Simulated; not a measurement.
## Single-point calculation of B2NH6 (charge +1)

System: B2NH6, charge +1.
Method: RKS B3LYP-D4/def2-TZVPP.

The geometry comes from this level: PBE0-D4/def2-TZVP.

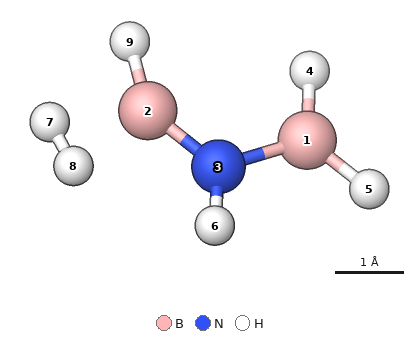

The structure (ball-and-stick view, seen at a tilt; atoms are numbered from 1 in the order of the input). Bond lengths as drawn: B–H 1.18 to 1.19 Å, B–N 1.35 to 1.47 Å, H–H 0.79 Å and H–N 1.01 Å.

Input file
```yaml
crystal:
  periodic: [false, false, false]
  atoms:
    - {symbol: B, position_ang: [-1.208950, 0.748459, -0.688164]}
    - {symbol: B, position_ang: [0.425837, -0.290261, 0.753983]}
    - {symbol: N, position_ang: [0.030287, -0.027166, -0.511484]}
    - {symbol: H, position_ang: [-1.766981, 1.084210, 0.304148]}
    - {symbol: H, position_ang: [-1.558799, 0.980692, -1.794670]}
    - {symbol: H, position_ang: [0.524317, -0.324837, -1.345355]}
    - {symbol: H, position_ang: [1.660526, -1.064384, 1.208802]}
    - {symbol: H, position_ang: [1.712053, -1.095174, 0.421482]}
    - {symbol: H, position_ang: [0.107123, -0.104786, 1.873380]}
basis:
  gaussian: {orbitals: def2-TZVPP}
total_charge: 1
hamiltonian: {xc: {name: B3LYP}, dispersion: d4}
```

Command:
```bash
dft run in.yaml --threads 2 --pin off --events-out ev --progress --plain --max-ram 4352MiB
```

What the program printed
```
Functional definition: B3LYP
  name "B3LYP"
  cite "Stephens, Devlin, Chabalowski & Frisch, J. Phys. Chem. 98, 11623 (1994) doi:10.1021/j100096a001"
  cite "Becke, Phys. Rev. A 38, 3098 (1988) doi:10.1103/PhysRevA.38.3098"
  cite "Lee, Yang & Parr, Phys. Rev. B 37, 785 (1988) doi:10.1103/PhysRevB.37.785"
  cite "Vosko, Wilk & Nusair, Can. J. Phys. 58, 1200 (1980) doi:10.1139/p80-159"
  parameter a0 = 0.2
  parameter ax = 0.72
  parameter ac = 0.81
  exchange = (1 - a0 - ax)*slater_x + ax*b88_x + a0*exact_x
  correlation = (1 - ac)*vwn_rpa_c + ac*lyp_c
847 factors; their error is unknown
mean field evaluation 1: about -2919.5898 eV, gradient 8.6e1 eV
mean field evaluation 2: about -2888.6937 eV, gradient 1.3e2 eV
mean field evaluation 4: about -2933.5424 eV, gradient 7.5e0 eV
mean field evaluation 8: about -2933.6896 eV, gradient 6.1e-2 eV
mean field evaluation 16: about -2933.6819 eV, gradient 2.3e-5 eV
mean field -2933.68185247 eV, -107.8108195573 hartree, gradient 2.3e-5 eV, S^2 0.000000; 0 other end points of the search recorded, 0 dependent functions left out
reference -2933.68210101 eV, -107.8108286909 hartree; 11, 11 occupied and 166, 166 virtual orbitals, 847 factors
Total energy: -2933.83056328 eV, -107.8162845788 hartree
```

Key numbers

| quantity | value |
| --- | --- |
| outcome | converged |
| total energy | −2933.8306 eV |
| mean-field energy | −2933.6821 eV |
| dispersion energy | −0.1485 eV |
| SCF solution under orbital rotations | stable |
| hardware | 2 threads of Intel Xeon @ 2.60GHz, 23 GiB of memory available, shared host |
| wall time | 1.6 s (CPU time 3 s) |
| peak memory | 0.29 GiB |
